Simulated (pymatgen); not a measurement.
# X-ray powder lines of CrSBr

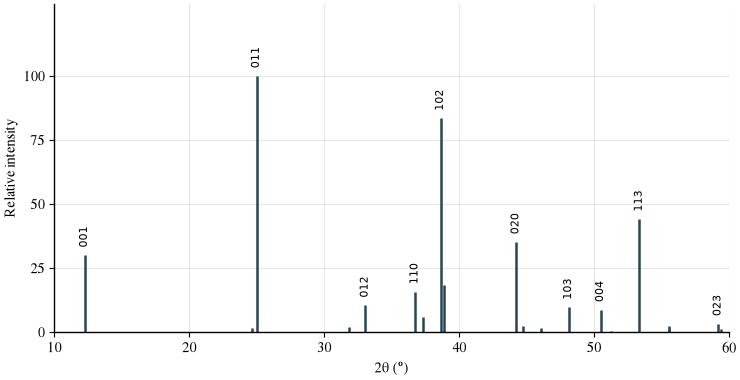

CrSBr in the orthorhombic space group Pmmn, with a = 3.540 Å, b = 4.755 Å and c = 8.394 Å (computed by DFT). This is a computed pattern, not a measured one: kinematic X-ray intensities for Co Kα radiation (1.7903 Å) from 10° to 60°, with the atoms at rest and neutral spherical atoms. Lines under 0.5 % of the strongest are left out.

The strongest line is (011) at 2θ = 24.99°, which by Bragg's law belongs to a spacing of 4.138 Å. The next strongest, (102) at 38.63°, reaches 83 % of it. The first line, (001) at 12.24°, comes from the widest-spaced planes that reflect noticeably, 8.394 Å apart. The lines (001), (003) and (004) are orders of reflection by the same planes, stacked along the long c axis.

The nine strongest lines:

| 2θ (°) | d (Å) | hkl | planes | relative intensity |
| --- | --- | --- | --- | --- |
| 12.24 | 8.394 | 001 | 2 | 30 |
| 24.99 | 4.138 | 011 | 4 | 100 |
| 33.05 | 3.147 | 012 | 4 | 10 |
| 36.75 | 2.840 | 110 | 4 | 16 |
| 38.63 | 2.706 | 102 | 4 | 83 |
| 38.87 | 2.690 | 111 | 8 | 18 |
| 44.23 | 2.378 | 020 | 2 | 35 |
| 48.13 | 2.195 | 103 | 4 | 10 |
| 53.37 | 1.993 | 113 | 8 | 44 |

Cost of the run (pymatgen, X-ray powder pattern, CrSBr): 2.8 s of wall time on 1 thread of Arm Neoverse N1, shared host.
